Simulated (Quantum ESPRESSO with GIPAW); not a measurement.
# Chemical-shift anisotropy of ¹⁹F in CsCOF₃

CsCOF₃ (space group P2₁/c, No. 14). Shieldings were computed by the GIPAW method with PBEsol in Quantum ESPRESSO, after the atoms had been relaxed in the given cell. The plot shows what one of the F sites, F(3), would give in a powder that doesn't spin, from the shielding tensor alone; couplings to other nuclei are left out, and 5.4 ppm of broadening is added. No reference line is used, so all values count from the isotropic shift.

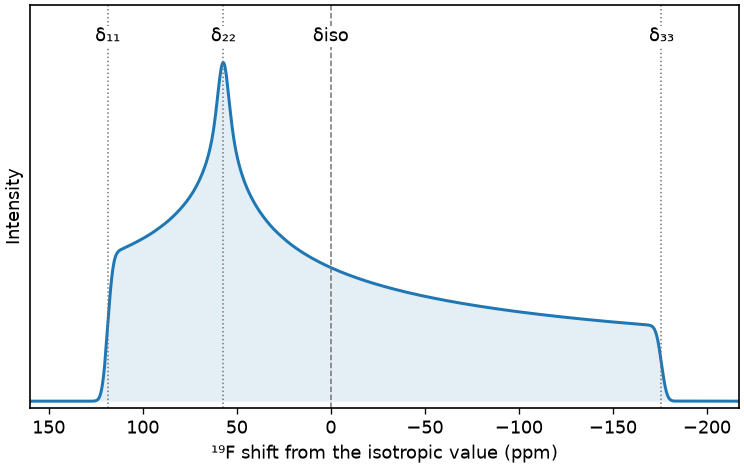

**At which shifts do the tensor's principal values lie?** 118.7, 57.1 and −175.8 ppm: the two ends and the peak between them.

**Where would the line stand under fast magic-angle spinning?** At zero, their mean.

**How large is the span?** 294.5 ppm.

F(3) has one C and two Cs at 1.41 to 3.51 Å. The most shielded direction (δ₃₃) points along the short bond to C. The structure is taken as given: this run doesn't tell whether it is the form that the compound takes at room conditions.

Wall times in the study that this comes from, which may hold more runs than are used here (PBEsol, CsCOF3, 24 atoms, k-mesh 3×2×2, cutoff 55 Ry), all on 8 MPI ranks of Arm Neoverse N1, shared host:

| program | run | wall time |
| --- | --- | --- |
| Quantum ESPRESSO's pw.x | SCF | 4 min |
| Quantum ESPRESSO's gipaw.x | NMR shieldings | 29 min |

Each time is that of one step. Some steps read the files of earlier runs, which need not all be listed here.

[This study's Quantum ESPRESSO runs used a patched development version (8.0dev).]
